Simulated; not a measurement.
# FeHCl2: one candidate of a structure search, part 2 of 3

Where does this trial cell of FeHCl2 go when cell and atoms are let free?

DFT PBE, scalar-relativistic, plane waves, PAW. Earlier steps stand in the parts before.

### Step 3. Final relaxation

Input file input.yaml:

```yaml
crystal:
  lattice:
    - [4.1795089, 0.0, 0.0]
    - [0.0, 4.1795089, 0.0]
    - [0.0, 0.0, 3.86776833]
  atoms:
    - { symbol: Fe, position: [0.5, 0.5, 0.5], spin: 3.57 }
    - { symbol: H, position: [0.0, 0.0, 0.0] }
    - { symbol: Cl, position: [0.5, 0.0, 0.0] }
    - { symbol: Cl, position: [0.0, 0.5, 0.0] }
basis:
  ecutwfc: 420
kpoints:
  mp_grid: { grid: [12, 12, 12] }
hamiltonian:
  xc: pbe
scf:
  occupations: { method: gaussian, width: 0.1 }
output:
  forces: true
  stress: true
  eigenvalues: true
  populations: true
  write_density: true
  write_potential: true
  elf: true
  volumetric_format: npy
magnetization:
  spin_polarized: true
relax:
  adjacent_minimum: "off"
  f_tol: 0.01
  max_steps: 80
  cell: { stress_tol: 0.05 }
```

On the command line:

```console
> dft run input.yaml --threads 1 --pin off --max-ram 2048MiB --backend cpu --events-out ev --progress --plain --runs-dir out
```

Output:

```text
Warning: RAYON_NUM_THREADS=1 ignored (pool sized by the plan → 1); use --threads N
Engine: dft, aarch64-unknown-linux-gnu
Pseudopotentials: kind: paw
Pseudopotential: Fe, paw, valence charge 16, recommended cutoff 420 eV (normal), Fe.paw
Pseudopotential: H, paw, valence charge 1, recommended cutoff 420 eV (normal), H.paw
Pseudopotential: Cl, paw, valence charge 7, recommended cutoff 420 eV (normal), Cl.paw
Functional definition: PBE
  parameter kappa = 0.804
  parameter beta = 0.06672455060314922
  exchange = pbe_x(kappa = kappa, mu = beta*pi^2/3)
  correlation = pbe_c(beta = beta)
Crystal: 4 atoms, lattice volume = 67.563 Å³
Basis set: ecut = 420 eV, 1309 PW (Γ), exchange–correlation on 60×60×54 points (8 copies of the dense FFT grid, shifted against one another)
Bands: 22, of which v1, the nominal top of the filled ones, is band 16 counted from 1 (15 counted from 0)
Symmetry: 16 space group operations
Space group: P4/mmm (ITA 123), of the structure as read, at distance tolerance 4.1e-5 Å
Magnetic group: BNS 123.339 (UNI 999), of the structure as read, at distance tolerance 4.1e-5 Å
k-points: 196 of 1728
Non-local potential: Fe, projectors of the file, l = 0: 3, l = 1: 2, l = 2: 3, l = 3: 1
Non-local potential: H, projectors of the file, l = 0: 2, l = 1: 1
Non-local potential: Cl, projectors of the file, l = 0: 2, l = 1: 2, l = 2: 2
PAW form: soft (Blöchl's): semilocal exchange-correlation on the pseudo side does not see the compensation charge
PAW one-centre angular grid: Fe, 590 points (default); XC on 64 Gauss nodes
PAW one-centre angular grid: H, 110 points (default); XC on 64 Gauss nodes
PAW one-centre angular grid: Cl, 110 points (default); XC on 64 Gauss nodes
Starting moments: Σ|m| = 3.57 μB on 1 of 4 sites
Initial wavefunctions: pseudopotential atomic-orbital guess
Functional: x = pbe(κ = 0.804, μ = 0.2195149727645171), c = pbe(β = 0.06672455060314922)
SCF iter   1: F=—  HF=-6654.943927 eV  |F-HF|=—  |Δ(HF+E_count)|=         —  Δρ=1.46e-1 (↑8.27e-2 ↓1.46e-1)  dr2=3.65e1  dr2_m=8.14e-1  M=2.768 μB ∫|m|=2.775 μB  β_m=0.30  ethr=3.10e-3  ⟨swp⟩=5.3  Hψ=36349  notcnv=0
Mixer restart at iter 1: flushing history
preconditioner: auto → Kerker (q_TF=auto, 2.396 Å⁻¹)  [metal: Δε(μ)=0.001 eV  Ē_g=8.931 eV  σ=0.100 eV  W_gap=0.01  n_scr=18 (ndim 8)  ℏωp=21.7 eV  f_vac=0.031  D(μ)=8.30/eV (n_scr^D=120)]
spin=Collinear: Kerker preconditioning applied to the charge; magnetization (m = ρ↑ − ρ↓) channel mixes plain (no charge-response kernel on spin).
SCF iter   2: F=—  HF=-6653.721202 eV  |F-HF|=—  |Δ(HF+E_count)|=    1.22e0  Δρ=4.64e-2 (↑2.42e-2 ↓4.64e-2)  dr2=4.09e0  dr2_m=1.86e-1  M=3.231 μB ∫|m|=3.258 μB  β_m=0.35  ethr=3.10e-3  ⟨swp⟩=3.1  Hψ=23797  notcnv=0  defer=462
SCF iter   3: F=—  HF=-6653.467331 eV  |F-HF|=—  |Δ(HF+E_count)|=   2.54e-1  Δρ=2.31e-2 (↑1.41e-2 ↓2.31e-2)  dr2=1.01e0  dr2_m=5.35e-2  M=3.289 μB ∫|m|=3.312 μB  β_m=0.53  ethr=3.10e-3  ⟨swp⟩=2.5  Hψ=15474  notcnv=0  defer=523
SCF iter   4: F=—  HF=-6653.214046 eV  |F-HF|=—  |Δ(HF+E_count)|=   2.53e-1  Δρ=1.25e-2 (↑7.44e-3 ↓1.25e-2)  dr2=1.25e-1  dr2_m=8.26e-3  M=3.355 μB ∫|m|=3.398 μB  β_m=0.77  ethr=3.10e-3  ⟨swp⟩=2.3  Hψ=15313  notcnv=0  defer=578
SCF iter   5: F=—  HF=-6653.307952 eV  |F-HF|=—  |Δ(HF+E_count)|=         —  Δρ=7.41e-3 (↑1.97e-3 ↓7.41e-3)  dr2=3.60e-2  dr2_m=7.50e-3  M=3.413 μB ∫|m|=3.471 μB  β_m=0.77  ethr=4.04e-4  ⟨swp⟩=2.1  Hψ=15203  notcnv=0  defer=616
Mixer restart at iter 5: flushing history
SCF iter   6: F=—  HF=-6653.317765 eV  |F-HF|=—  |Δ(HF+E_count)|=   9.81e-3  Δρ=3.94e-3 (↑3.94e-3 ↓2.68e-3)  dr2=1.61e-2  dr2_m=1.02e-3  M=3.391 μB ∫|m|=3.447 μB  β_m=0.68  ethr=1.16e-4  ⟨swp⟩=2.0  Hψ=16611  notcnv=0  defer=617
SCF iter   7: F=—  HF=-6653.313061 eV  |F-HF|=—  |Δ(HF+E_count)|=   4.70e-3  Δρ=2.57e-3 (↑8.59e-4 ↓2.57e-3)  dr2=5.64e-3  dr2_m=7.01e-4  M=3.412 μB ∫|m|=3.468 μB  β_m=0.72  ethr=5.20e-5  ⟨swp⟩=2.0  Hψ=19100  notcnv=0  defer=615
SCF iter   8: F=—  HF=-6653.313902 eV  |F-HF|=—  |Δ(HF+E_count)|=   8.42e-4  Δρ=1.14e-3 (↑3.25e-4 ↓1.14e-3)  dr2=7.56e-4  dr2_m=1.98e-4  M=3.407 μB ∫|m|=3.461 μB  β_m=0.86  ethr=1.82e-5  ⟨swp⟩=2.0  Hψ=10376  notcnv=0  defer=615
SCF iter   9: F=—  HF=-6653.314760 eV  |F-HF|=—  |Δ(HF+E_count)|=   8.58e-4  Δρ=5.68e-4 (↑1.84e-4 ↓5.68e-4)  dr2=2.41e-4  dr2_m=5.50e-5  M=3.408 μB ∫|m|=3.461 μB  β_m=0.87  ethr=2.44e-6  ⟨swp⟩=2.0  Hψ=13496  notcnv=0  defer=615
SCF iter  10: F=—  HF=-6653.314958 eV  |F-HF|=—  |Δ(HF+E_count)|=   1.98e-4  Δρ=2.13e-4 (↑6.67e-5 ↓2.13e-4)  dr2=4.46e-5  dr2_m=4.66e-6  M=3.408 μB ∫|m|=3.461 μB  β_m=0.94  ethr=7.76e-7  ⟨swp⟩=2.0  Hψ=13141  notcnv=0  defer=615
SCF iter  11: F=—  HF=-6653.314958 eV  |F-HF|=—  |Δ(HF+E_count)|=   2.46e-7  Δρ=3.30e-5 (↑1.26e-5 ↓3.30e-5)  dr2=1.17e-6  dr2_m=1.32e-7  M=3.408 μB ∫|m|=3.461 μB  β_m=0.97  ethr=1.44e-7  ⟨swp⟩=2.0  Hψ=11638  notcnv=0  defer=615
SCF iter  12: F=—  HF=-6653.314961 eV  |F-HF|=—  |Δ(HF+E_count)|=   2.75e-6  Δρ=1.30e-5 (↑6.59e-6 ↓1.30e-5)  dr2=3.92e-7  dr2_m=1.05e-8  M=3.408 μB ∫|m|=3.461 μB  β_m=0.98  ethr=3.77e-9  ⟨swp⟩=2.1  Hψ=14289  notcnv=0  defer=615
SCF iter  13: F=—  HF=-6653.314961 eV  |F-HF|=—  |Δ(HF+E_count)|=   3.74e-7  Δρ=3.83e-6 (↑1.88e-6 ↓3.83e-6)  dr2=4.24e-8  dr2_m=1.24e-9  M=3.408 μB ∫|m|=3.461 μB  β_m=0.99  ethr=1.27e-9  ⟨swp⟩=2.0  Hψ=12137  notcnv=0  defer=615
iter 14 did not close the SCF: its close was put off until two iterations running show no level that it waits for move by more than its bar (scf_convergence_deferred on its scf_iter line)
SCF iter  14: F=-6653.314961 eV  HF=-6653.314961 eV  |F-HF|=1.62e-9  |Δ(HF+E_count)|=   2.17e-8  Δρ=1.76e-6 (↑6.56e-7 ↓1.76e-6)  dr2=2.89e-9  dr2_m=6.06e-10  M=3.408 μB ∫|m|=3.461 μB  β_m=1.00  ethr=1.37e-10  ⟨swp⟩=9.8  Hψ=58101  notcnv=0
SCF iter  15: F=-6653.314961 eV  HF=-6653.314961 eV  |F-HF|=1.74e-10  |Δ(HF+E_count)|=  1.29e-10  Δρ=5.32e-7 (↑1.92e-7 ↓5.32e-7)  dr2=4.01e-10  dr2_m=3.12e-11  M=3.408 μB ∫|m|=3.461 μB  ethr=9.32e-12  ⟨swp⟩=5.0  Hψ=38783  notcnv=0
SCF 1 converged in 15 iterations: F = -6653.314961 eV  dr2 = 4.01e-10
relax step   1: F+E_penalty+E_count = -6653.31496095 eV  Δ(F+E_penalty+E_count) = +0.000e0 eV  max|allowed force component| = 6.459e-29 eV/Å  Δτ_max = 0.0000 Å  P = -0.975 GPa  Ω = 67.563 Å³  (15 SCF iters, dr2 threshold 1.00e-7 eV, accepted)
[... 17 lines left out ...]
relax step   2: F+E_penalty+E_count = -6653.59860181 eV  Δ(F+E_penalty+E_count) = -2.836e-1 eV  max|allowed force component| = 9.664e-30 eV/Å  Δτ_max = 0.0000 Å  P = -1.990 GPa  Ω = 66.644 Å³  energy of the carried Pulay correction = +2.800e-4 eV  (8 SCF iters, dr2 threshold 4.00e-7 eV, accepted)
[... 19 lines left out ...]
relax step   3: F+E_penalty+E_count = -6653.80343645 eV  Δ(F+E_penalty+E_count) = -2.048e-1 eV  max|allowed force component| = 1.936e-28 eV/Å  Δτ_max = 0.0000 Å  P = -1.384 GPa  Ω = 63.942 Å³  energy of the carried Pulay correction = +1.112e-3 eV  (11 SCF iters, dr2 threshold 4.00e-7 eV, accepted)
[... 15 lines left out ...]
relax step   4: F+E_penalty+E_count = -6653.94076106 eV  Δ(F+E_penalty+E_count) = -1.373e-1 eV  max|allowed force component| = 3.000e-28 eV/Å  Δτ_max = 0.0000 Å  P = -0.499 GPa  Ω = 61.478 Å³  energy of the carried Pulay correction = +1.900e-3 eV  (9 SCF iters, dr2 threshold 4.00e-7 eV, accepted)
[... 14 lines left out ...]
relax step   5: F+E_penalty+E_count = -6653.97246703 eV  Δ(F+E_penalty+E_count) = -3.171e-2 eV  max|allowed force component| = 1.006e-29 eV/Å  Δτ_max = 0.0000 Å  P = +0.158 GPa  Ω = 60.112 Å³  energy of the carried Pulay correction = +2.352e-3 eV  (8 SCF iters, dr2 threshold 4.00e-7 eV, accepted)
[... 12 lines left out ...]
relax step   6: F+E_penalty+E_count = -6653.97276840 eV  Δ(F+E_penalty+E_count) = -3.014e-4 eV  max|allowed force component| = 2.956e-29 eV/Å  Δτ_max = 0.0000 Å  P = -0.017 GPa  Ω = 60.338 Å³  energy of the carried Pulay correction = +2.277e-3 eV  (6 SCF iters, dr2 threshold 4.00e-7 eV, accepted)
[... 18 lines left out ...]
relax step   7: F+E_penalty+E_count = -6653.97174528 eV  Δ(F+E_penalty+E_count) = +1.023e-3 eV  max|allowed force component| = 5.916e-31 eV/Å  Δτ_max = 0.0000 Å  P = -0.006 GPa  Ω = 60.338 Å³  stress off target by 3.77e-2 GPa  SCF on the basis re-selected at this cell (its energy is not comparable with the rows above)  (12 SCF iters)
basis re-selected at this cell: Δ(F+E_penalty+E_count) = +1.023e-3 eV, ΔP = +0.012 GPa vs the last step (what re-selecting the basis moved, of the pressure what is left beyond the Pulay correction that the steps carried, after the strain that the cell walked since its last selection, with what the two solves' SCF thresholds leave and, on support functions, any second-order correction that the steps lacked; it is no measure of the basis error at this ecutwfc). The dense FFT grid was sized anew with the basis: this SCF ran on 30×30×24 points, the steps before it on 30×30×27, so part of this shift can come from that change (see relax.cell in the input reference). This SCF's stress stands 3.77e-2 GPa from its target on what of the cell is left free (relax.cell.stress_tol is 5.00e-2 GPa) and its largest allowed force component is 5.92e-31 eV/Å (relax.f_tol is 1.00e-2 eV/Å): within both
SCF converged after 12 iterations
Magnetization: 3.4289 μB (17.2144 up, 13.7856 down)
Absolute magnetization: 3.5497 μB (∫|ρ↑−ρ↓|, with the PAW one-centre terms)
Spin contamination: 0.0675 ħ² per cell (⟨S²⟩ above its minimum at these occupations)
Per-site moments (μB) at R_I (Å): [(3.2261756455591803, 1.112355680904655), (-0.039648024775680406, 0.8982936658732112), (0.06662015509469747, 0.8982936658732112), (0.0666201550946978, 0.8982936658732112)]
Free energy (F): -6653.971745 eV
Harris-Foulkes:  -6653.971745 eV  (|F-HF|=3.64e-12)
Internal energy: -6653.959565 eV  (E = F + TS)
E sigma→0 (E₀):  -6653.965655 eV
Entropy (-TS):   -0.012180 eV (-3.045 meV/atom)
Fermi energy:    7.939960 eV
--- Per-component energies (eV) ---
  E_band       = -384.366037
  E_kinetic    = 676.267230
  E_local      = -3697.465234  (includes V_loc(G=0)·N_el)
  E_nonlocal   = 292.080969
  E_hartree    = 1524.733321
  E_xc         = -335.374384
  E_vxc        = -399.906222  (∫ρ·V_xc dr)
  E_paw        = -2692.789097  (= ΣΔE_a)
  E_vpaw       = -304.809738  (= ΣTr[D̂ρ^β])
  E_aug_tail   = 0.000382  (compensation charges beyond the density's cutoff)
  E_ewald      = -2421.412752
  E_smearing   = -0.012180  (= −TS)
  E_closure    = -0.000000  (closes the sum)
  Σ components = -6653.971745   (vs F -6653.971745, Δ=0.00e0)
--- Forces (eV/Å), atoms counted from 1 ---
  atom   1  Fe     0.00000000     0.00000000     0.00000000
  atom   2  H      0.00000000     0.00000000     0.00000000
  atom   3  Cl     0.00000000    -0.00000000     0.00000000
  atom   4  Cl     0.00000000     0.00000000     0.00000000
  max |Σ_I F_I| component: 7.89e-31 eV/Å
--- Stress (GPa, compression-positive) ---
        0.010350       0.000000       0.000000
        0.000000       0.010350       0.000000
        0.000000       0.000000      -0.037720
  P = ⅓ Tr σ = -0.0057 GPa (-0.057 kbar)
--- Band table (eV; the first three rows and the last of 392) ---
  k-point 0 ↑: bands = ["-80.9520", "-47.3144", "-46.9060", "-46.9060", "-9.5333", "-7.8786", "1.6868", "1.6868", "4.5014", "4.5567", "4.8722", "4.8722", "4.9280", "4.9280", "5.1872", "5.6186", "5.7195", "5.8814", "8.2850", "14.4773", "15.3018", "17.4014"]
  k-point 1 ↑: bands = ["-80.9519", "-47.3154", "-46.9059", "-46.9059", "-9.4924", "-7.8450", "1.6843", "1.6843", "4.0531", "4.6616", "4.7066", "4.7066", "4.7776", "5.1816", "5.1816", "5.7304", "5.8443", "5.9276", "8.5842", "14.6828", "15.3323", "16.9866"]
  k-point 2 ↑: bands = ["-80.9518", "-47.3182", "-46.9057", "-46.9057", "-9.3769", "-7.7507", "1.6755", "1.6755", "3.1437", "4.0841", "4.6114", "4.6114", "4.8846", "5.5312", "5.5312", "5.7603", "6.0409", "6.0625", "9.1752", "15.1564", "15.4196", "15.4534"]
  k-point 195 ↓: bands = ["-77.3152", "-43.6136", "-43.4216", "-43.4216", "-7.9515", "-7.9515", "0.6475", "1.1901", "2.1418", "2.1418", "5.6171", "6.0632", "7.3650", "7.8172", "8.4435", "8.4435", "8.6562", "9.6133", "10.9901", "12.0133", "17.0078", "17.1254"]
--- Relaxed structure (6 steps of the walk, 6 accepted, 1 SCFs on fresh bases) ---
  F+E_penalty+E_count = -6653.97174528 eV   max|allowed force component| = 5.916e-31 eV/Å   (the final SCF, on the basis selected at the relaxed cell)
  cell:  # Å, volume = 60.3383 Å³
    - [4.355363228476175, -1.5872496175526757e-33, 0.0]
    - [-1.5872496175526757e-33, 4.355363228476175, 0.0]
    - [0.0, 0.0, 3.1808560533421626]
  atoms:
    - { symbol: Fe, position: [0.5, 0.5, 0.5] }
    - { symbol: H, position: [5.148032726393082e-35, -1.3950088681659576e-36, 0.0] }
    - { symbol: Cl, position: [0.5, 2.12851353110483e-35, 0.0] }
    - { symbol: Cl, position: [-1.2852081701554758e-34, 0.5, 0.0] }
--- Löwdin populations: 4 sites ---
  site symbol       q [e]    m [muB]
     0     Fe     15.1261     3.2869
     1      H      0.9632    -0.0455
     2     Cl      7.3580     0.0995
     3     Cl      7.3580     0.0995
  spilling = 0.006280 (of n_electrons = 31.000000)
```

Wall time 4.9 min (1 thread of Arm Neoverse V2, shared host); peak memory 0.68 GiB.

Relaxation path:

```csv
step,E - E(step 1) (eV/cell),largest force component (eV/Å),pressure (GPa),volume (Å³)
1,0.0000,0.0000,-0.98,67.56
2,-0.2836,0.0000,-1.99,66.64
3,-0.4885,0.0000,-1.38,63.94
4,-0.6258,0.0000,-0.50,61.48
5,-0.6575,0.0000,0.16,60.11
6,-0.6578,0.0000,-0.02,60.34
7,-0.6568,0.0000,-0.01,60.34
```

Step 1 is the start. Step 7 repeats the geometry before it on a plane-wave basis chosen anew for that cell, so its energy need not be comparable with the rows above.

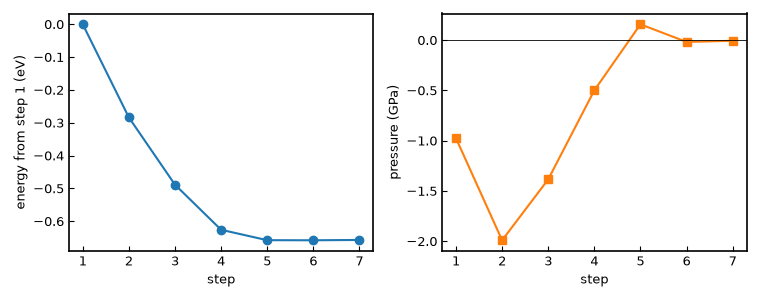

Energy and pressure along the relaxation.

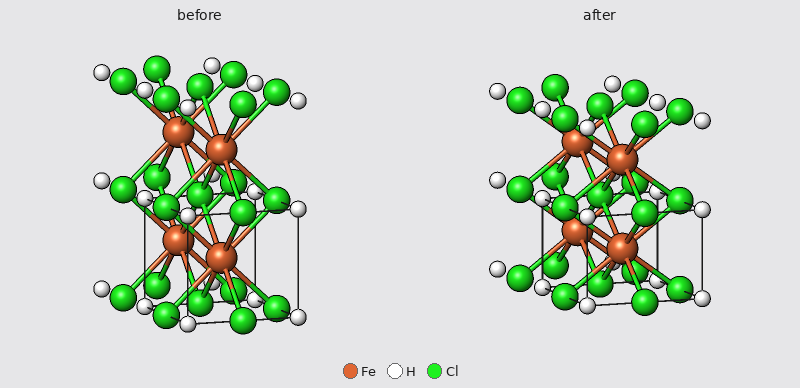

Before and after, at one scale.

|  | before | after | change |
| --- | --- | --- | --- |
| a (Å) | 4.180 | 4.355 | +4.2 % |
| b (Å) | 4.180 | 4.355 | +4.2 % |
| c (Å) | 3.868 | 3.181 | -17.8 % |
| volume (Å³/atom) | 16.89 | 15.08 | -10.7 % |
| shortest distance (Å) | 2.090 | 2.178 | +4.2 % |
| space group (0.01 Å) | P4/mmm | P4/mmm | same |

The run keeps the 16 symmetry operations of the start, so it could not have lowered the symmetry.

Site by site:

```csv
atom,moment in the atom's sphere (μB),Löwdin electrons
Fe1,3.23,15.13
H2,-0.04,0.96
Cl3,0.07,7.36
Cl4,0.07,7.36
```

The Löwdin counts miss 0.19 of the 31 electrons, which the atomic orbitals do not span, so they are no charges.

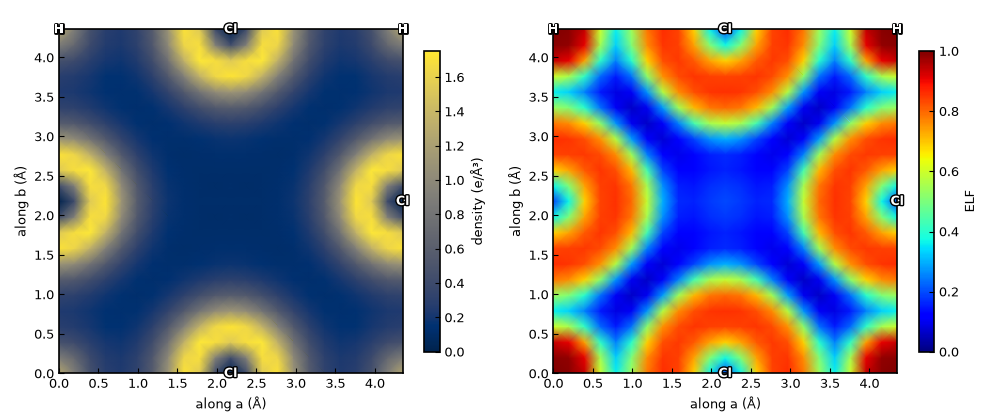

Density (left) and ELF (right) in a lattice plane of the grid's cell (edges 4.36 and 4.36 Å, at 0.000 of the third edge), which holds H and Cl. Only atoms in the plane are labelled. Both are smooth fields of the valence electrons: close to the nuclei they are not physical.

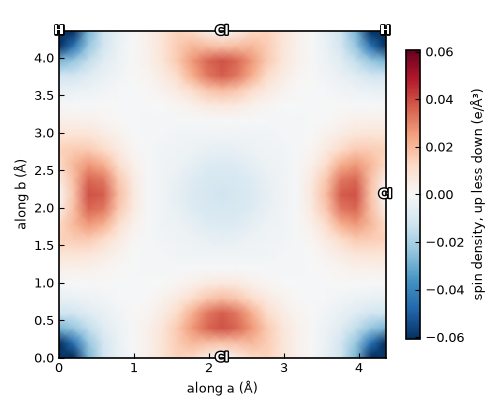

Spin density in a lattice plane of the grid's cell (edges 4.36 and 4.36 Å, at 0.000 of the third edge), which holds H and Cl.

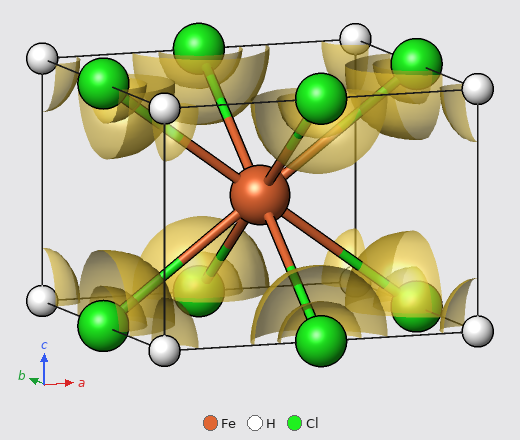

Surface of ELF = 0.82, drawn in one cell.

The highest ELF values outside the cores: 1.00 at H; 0.88 in the shell around Cl, 0.7 Å from Cl.

(Part 2 of 3 ends here.)
